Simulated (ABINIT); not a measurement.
## Au (Gold): phonons and their coupling to the electrons

Wanted: the coupling constant λ of Au (Gold) at ambient pressure.

Method: DFT PBE, scalar-relativistic, plane waves, PseudoDojo norm-conserving pseudopotentials, in ABINIT 10.8.3.

The database entry behind the starting cell differs from later determinations by our own check (0.1 to 0.3 % short, probably kX units), so it need not match the best structure at ambient conditions.

### 1. Set-up

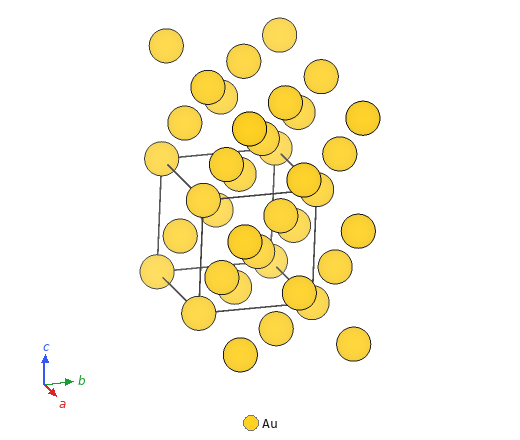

Start, viewed slightly off an axis; gold yellow. 2×1×2 cells are drawn. This picture shows the conventional cell, with its axes. Some periodic images of atoms are drawn too.

### 2. A probe with smearing

A first run with smearing and empty bands tells whether the crystal has a gap, which decides between fixed occupations and smearing later on.

Input file probe.abi:

```
# ground state
tolvrs 1.0d-08
prtden 1
prtwf 1

# basis, mesh and filling
ecut 32.0
ngkpt 8 8 8
nshiftk 1
shiftk 0.0 0.0 0.0
istwfk *1
occopt 7
tsmear 0.005
nband 16
nstep 100
diemac 9.0
prtebands 0
prtgsr 0

# cell and atoms
acell 3*1.0 Angstrom
rprim 
    0.0 2.035 2.035
    2.035 0.0 2.035
    2.035 2.035 0.0
ntypat 1
znucl 79
natom 1
typat 1
xred 
    0.0 0.0 0.0
pp_dirpath "./pseudo"
pseudos "Au.upf"
```

Run with:

```
$ OMP_NUM_THREADS=1 mpirun -n 4 abinit probe.abi > probe.log
```

Numbers of over 12 decimals in the logs are rounded to 6 here.

probe.abo, the main output file:

```text
[banners, grids, parts of the stress and lines that vanish by symmetry left out]
- input  file    -> probe.abi
- output file    -> probe.abo
- root for input  files -> probei
[...]
Symmetries : space group Fm -3 m (#225); Bravais cF (face-center cubic)
[...]
mpw =         995          nfft =       27000          nkpt =          29
[...]
== DATASET  1 ==================================================================
[...]
cutoff_energies: {ecut:  32.0, pawecutdg:  -1.0, }
[...]
ETOT  1  -148.15218430657    -1.482E+02 9.066E-02 5.043E+01
 ETOT  2  -148.18402116937    -3.184E-02 1.666E-02 4.402E+01
 ETOT  3  -148.19654722119    -1.253E-02 7.134E-03 3.386E-02
 ETOT  4  -148.19656529774    -1.808E-05 1.275E-03 2.920E-04
 ETOT  5  -148.19656534466    -4.692E-08 3.760E-04 1.053E-05
 ETOT  6  -148.19656534687    -2.206E-09 6.185E-04 4.330E-08
 ETOT  7  -148.19656534688    -1.234E-11 9.776E-05 3.915E-10
 At SCF step    7       vres2   =  3.92E-10 < tolvrs=  1.00E-08 =>converged.
[...]
sigma(1 1)= -3.29578616E-04  sigma(3 2)=  0.00000000E+00
  sigma(2 2)= -3.29578616E-04  sigma(3 1)=  0.00000000E+00
  sigma(3 3)= -3.29578616E-04  sigma(2 1)=  0.00000000E+00
[...]
convergence: {deltae: -1.234E-11, res2:  3.915E-10, residm:  9.776E-05, diffor: null, }
etotal    :  -1.48196565E+02
[...]
sigma(1 1)= -3.29578616E-04  sigma(3 2)=  0.00000000E+00
  sigma(2 2)= -3.29578616E-04  sigma(3 1)=  0.00000000E+00
  sigma(3 3)= -3.29578616E-04  sigma(2 1)=  0.00000000E+00
[...]
- sigma(1 1)= -9.69653766E+00  sigma(3 2)=  0.00000000E+00
- sigma(2 2)= -9.69653766E+00  sigma(3 1)=  0.00000000E+00
- sigma(3 3)= -9.69653766E+00  sigma(2 1)=  0.00000000E+00
[...]
fcart     -0.0000000000E+00 -0.0000000000E+00 -0.0000000000E+00
           strten     -3.2957861620E-04 -3.2957861620E-04 -3.2957861620E-04
================================================================================

[key lines of the parts left out:]
pressure_GPa:   9.6965E+00
```

Elapsed: 5.4 s, on 4 MPI ranks of Arm Neoverse V1, shared host; 21 s of CPU time.

Read from the output:

* volume per atom: 16.85 Å³
* pressure: 9.697 GPa
* gap on the k-mesh: 0 eV

No gap opens on this mesh, so smearing is kept; the printed pressure holds the stress of the finite basis too.

### 3. Relaxation

The harmonic expansion needs vanishing forces, and a free crystal bears no stress, so cell and atoms are brought to rest. Stress is more sensitive to the basis than forces are: the last 3 Ha under the cutoff are smoothed with ecutsm, and the cutoff is raised above that of the later runs.

Input file relax.abi:

```
# relaxation
ionmov 2
optcell 2
dilatmx 1.08
ntime 40
tolmxf 1.0d-05
tolvrs 1.0d-14
prtwf 0
prtden 0
chksymtnons 0

# basis, mesh and filling
ecut 40.0
ecutsm 3.0
ngkpt 12 12 12
nshiftk 1
shiftk 0.0 0.0 0.0
istwfk *1
occopt 7
tsmear 0.01
nband 16
nstep 100
diemac 1000000.0
prtebands 0
prtgsr 0

# cell and atoms
acell 3*1.0 Angstrom
rprim 
    0.0 2.035 2.035
    2.035 0.0 2.035
    2.035 2.035 0.0
ntypat 1
znucl 79
natom 1
typat 1
xred 
    0.0 0.0 0.0
pp_dirpath "./pseudo"
pseudos "Au.upf"
```

Run with:

```
$ OMP_NUM_THREADS=1 mpirun -n 4 abinit relax.abi > relax.log
```

relax.abo, the main output file:

```text
[banners, grids, parts of the stress and lines that vanish by symmetry left out]
- input  file    -> relax.abi
- output file    -> relax.abo
- root for input  files -> relaxi
[...]
Symmetries : space group Fm -3 m (#225); Bravais cF (face-center cubic)
[...]
mpw =        1759          nfft =       46656          nkpt =          72
[...]
== DATASET  1 ==================================================================
[...]
cutoff_energies: {ecut:  40.0, pawecutdg:  -1.0, }
[...]
ETOT  1  -148.15362774655    -1.482E+02 1.147E-01 8.338E+01
 ETOT  2  -148.18870243689    -3.507E-02 2.884E-02 5.802E+01
 ETOT  3  -148.19837634277    -9.674E-03 2.407E-03 9.040E-03
 ETOT  4  -148.19837891073    -2.568E-06 2.090E-03 6.115E-04
 ETOT  5  -148.19837896699    -5.626E-08 4.097E-03 6.426E-06
[...]
At SCF step    9       vres2   =  7.63E-16 < tolvrs=  1.00E-14 =>converged.
[...]
sigma(1 1)= -3.54797156E-04  sigma(3 2)=  0.00000000E+00
  sigma(2 2)= -3.54797156E-04  sigma(3 1)=  0.00000000E+00
  sigma(3 3)= -3.54797156E-04  sigma(2 1)=  0.00000000E+00
[...]
convergence: {deltae: -5.713E-12, res2:  7.631E-16, residm:  1.415E-04, diffor: null, }
etotal    :  -1.48198379E+02
[...]
ETOT  1  -148.17156881722    -1.482E+02 2.767E-04 1.795E+02
[...]
At SCF step   10       vres2   =  4.47E-17 < tolvrs=  1.00E-14 =>converged.
[...]
sigma(1 1)= -1.58010033E-04  sigma(3 2)=  0.00000000E+00
  sigma(2 2)= -1.58010033E-04  sigma(3 1)=  0.00000000E+00
  sigma(3 3)= -1.58010033E-04  sigma(2 1)=  0.00000000E+00
[...]
convergence: {deltae:  1.194E-12, res2:  4.468E-17, residm:  5.384E-06, diffor: null, }
etotal    :  -1.48199308E+02
[...]
ETOT  1  -148.17858375205    -1.482E+02 8.449E-05 1.333E+02
[...]
At SCF step   10       vres2   =  5.10E-17 < tolvrs=  1.00E-14 =>converged.
[...]
sigma(1 1)= -1.77020428E-05  sigma(3 2)=  0.00000000E+00
  sigma(2 2)= -1.77020428E-05  sigma(3 1)=  0.00000000E+00
  sigma(3 3)= -1.77020428E-05  sigma(2 1)=  0.00000000E+00
[...]
convergence: {deltae:  1.421E-12, res2:  5.098E-17, residm:  1.596E-05, diffor: null, }
etotal    :  -1.48199581E+02
[...]
ETOT  1  -148.19923971138    -1.482E+02 1.585E-05 2.190E+00
[...]
At SCF step    9       vres2   =  3.55E-17 < tolvrs=  1.00E-14 =>converged.
[...]
sigma(1 1)= -1.10583648E-06  sigma(3 2)=  0.00000000E+00
  sigma(2 2)= -1.10583648E-06  sigma(3 1)=  0.00000000E+00
  sigma(3 3)= -1.10583648E-06  sigma(2 1)=  0.00000000E+00
[...]
convergence: {deltae: -4.405E-12, res2:  3.546E-17, residm:  1.817E-06, diffor: null, }
etotal    :  -1.48199585E+02
[...]
ETOT  1  -148.19958299341    -1.482E+02 1.536E-06 9.742E-03
[...]
ETOT  7  -148.19958452629    -9.379E-13 2.343E-06 2.824E-14
 ETOT  8  -148.19958452629     6.253E-13 6.271E-07 6.043E-17
 At SCF step    8       vres2   =  6.04E-17 < tolvrs=  1.00E-14 =>converged.
[...]
sigma(1 1)= -8.72329646E-09  sigma(3 2)=  0.00000000E+00
  sigma(2 2)= -8.72329647E-09  sigma(3 1)=  0.00000000E+00
  sigma(3 3)= -8.72329647E-09  sigma(2 1)=  0.00000000E+00
[...]
convergence: {deltae:  6.253E-13, res2:  6.043E-17, residm:  6.271E-07, diffor: null, }
etotal    :  -1.48199585E+02
[...]
At Broyd/MD step   5, gradients are converged :
[...]
sigma(1 1)= -8.72329646E-09  sigma(3 2)=  0.00000000E+00
  sigma(2 2)= -8.72329647E-09  sigma(3 1)=  0.00000000E+00
  sigma(3 3)= -8.72329647E-09  sigma(2 1)=  0.00000000E+00
[...]
- sigma(1 1)= -2.56648243E-04  sigma(3 2)=  0.00000000E+00
- sigma(2 2)= -2.56648243E-04  sigma(3 1)=  0.00000000E+00
- sigma(3 3)= -2.56648243E-04  sigma(2 1)=  0.00000000E+00
[...]
fcart     -0.0000000000E+00 -0.0000000000E+00 -0.0000000000E+00
           strten     -8.7232964602E-09 -8.7232964671E-09 -8.7232964741E-09
================================================================================

[key lines of the parts left out:]
pressure_GPa:   2.5665E-04
Total energy (etotal) [Ha]= -1.48199584526293E+02
```

Wall time 86 s (4 MPI ranks).

Relaxation path:

| step | energy less that of the first step (eV) | largest force (eV/Å) | volume (Å³) |
| --- | --- | --- | --- |
| 1 | 0.0000 | 0.0000 | 16.85 |
| 2 | -0.0253 | 0.0000 | 17.40 |
| 3 | -0.0327 | 0.0000 | 17.87 |
| 4 | -0.0328 | 0.0000 | 17.93 |
| 5 | -0.0328 | 0.0000 | 17.94 |

| conventional cell, symmetrised | before | after | change |
| --- | --- | --- | --- |
| a (Å) | 4.070 | 4.155 | +2.1 % |
| b (Å) | 4.070 | 4.155 | +2.1 % |
| c (Å) | 4.070 | 4.155 | +2.1 % |
| volume (Å³/atom) | 16.85 | 17.94 | +6.4 % |

The relaxed structure:

```cif
data_structure
_symmetry_space_group_name_H-M 'P 1'
_symmetry_Int_Tables_number 1
_cell_length_a 2.9382
_cell_length_b 2.9382
_cell_length_c 2.9382
_cell_angle_alpha 60.000
_cell_angle_beta 60.000
_cell_angle_gamma 60.000
_cell_volume 17.94
loop_
_atom_site_label
_atom_site_type_symbol
_atom_site_fract_x
_atom_site_fract_y
_atom_site_fract_z
_atom_site_occupancy
Au1 Au 0.00000 0.00000 0.00000 1
```

Numbers from this step:

```yaml
volume_per_atom: 17.94 Å³
pressure: 2.57e-4 GPa
```

The volume changes by +6.4 % in this run and stands +6.4 % from the first cell.

### 4. Ground state

The response is built on these wavefunctions, so the potential is converged far more tightly than an energy would need. Smearing stays on, as the first look found no gap above 0.3 eV.

Input file gs.abi:

```
# ground state
tolvrs 1.0d-16
prtden 1
prtwf 1

# basis, mesh and filling
ecut 32.0
ngkpt 12 12 12
nshiftk 1
shiftk 0.0 0.0 0.0
istwfk *1
occopt 7
tsmear 0.01
nband 16
nstep 100
diemac 1000000.0
prtebands 0
prtgsr 0

# cell and atoms
acell 3*1.0 Angstrom
rprim 
    0.0 2.07764838 2.07764838
    2.07764838 0.0 2.07764838
    2.07764838 2.07764838 0.0
ntypat 1
znucl 79
natom 1
typat 1
xred 
    0.0 0.0 0.0
pp_dirpath "./pseudo"
pseudos "Au.upf"
```

Run with:

```
$ OMP_NUM_THREADS=1 mpirun -n 4 abinit gs.abi > gs.log
```

gs.abo, the main output file:

```text
[banners, grids, parts of the stress and lines that vanish by symmetry left out]
- input  file    -> gs.abi
- output file    -> gs.abo
- root for input  files -> gsi
[...]
Symmetries : space group Fm -3 m (#225); Bravais cF (face-center cubic)
[...]
mpw =        1063          nfft =       27000          nkpt =          72
[...]
== DATASET  1 ==================================================================
[...]
cutoff_energies: {ecut:  32.0, pawecutdg:  -1.0, }
[...]
ETOT  1  -148.15795148453    -1.482E+02 1.160E-01 4.964E+01
 ETOT  2  -148.18763233407    -2.968E-02 1.153E-02 3.805E+01
 ETOT  3  -148.19908999349    -1.146E-02 2.433E-03 9.836E-03
 ETOT  4  -148.19909351847    -3.525E-06 1.251E-03 3.403E-04
 ETOT  5  -148.19909357244    -5.397E-08 5.220E-04 5.396E-06
[...]
ETOT  9  -148.19909357297    -3.439E-12 1.067E-04 4.092E-15
 ETOT 10  -148.19909357297    -1.336E-12 2.242E-05 1.429E-17
 At SCF step   10       vres2   =  1.43E-17 < tolvrs=  1.00E-16 =>converged.
[...]
sigma(1 1)=  5.32752415E-05  sigma(3 2)=  0.00000000E+00
  sigma(2 2)=  5.32752415E-05  sigma(3 1)=  0.00000000E+00
  sigma(3 3)=  5.32752415E-05  sigma(2 1)=  0.00000000E+00
[...]
convergence: {deltae: -1.336E-12, res2:  1.429E-17, residm:  2.242E-05, diffor: null, }
etotal    :  -1.48199094E+02
[...]
sigma(1 1)=  5.32752415E-05  sigma(3 2)=  0.00000000E+00
  sigma(2 2)=  5.32752415E-05  sigma(3 1)=  0.00000000E+00
  sigma(3 3)=  5.32752415E-05  sigma(2 1)=  0.00000000E+00
[...]
- sigma(1 1)=  1.56741172E+00  sigma(3 2)=  0.00000000E+00
- sigma(2 2)=  1.56741172E+00  sigma(3 1)=  0.00000000E+00
- sigma(3 3)=  1.56741172E+00  sigma(2 1)=  0.00000000E+00
[...]
fcart     -0.0000000000E+00 -0.0000000000E+00 -0.0000000000E+00
           strten      5.3275241516E-05  5.3275241516E-05  5.3275241516E-05
================================================================================

[key lines of the parts left out:]
pressure_GPa:  -1.5674E+00
```

Wall time 14 s (4 MPI ranks).

This step gave:

```
pressure : -1.567 GPa
```

The cell stands at -1.6 GPa: the relaxation ran with a smoothed and higher cutoff, and the difference is a stress of the finite basis.

(Continued in part 2 of 5.)

[Host names and launcher messages were left out of these logs when they were recorded.]

[Logs are printed without paths, hosts, clocks, repeated set-up lines and the standing remarks that a program may print on its own settings, such as how far it seeks lower states.]

[Hosts, paths, dates, database ids (printed as entryN), source tags and the programs' standing remarks are cut or masked in the printed files.]
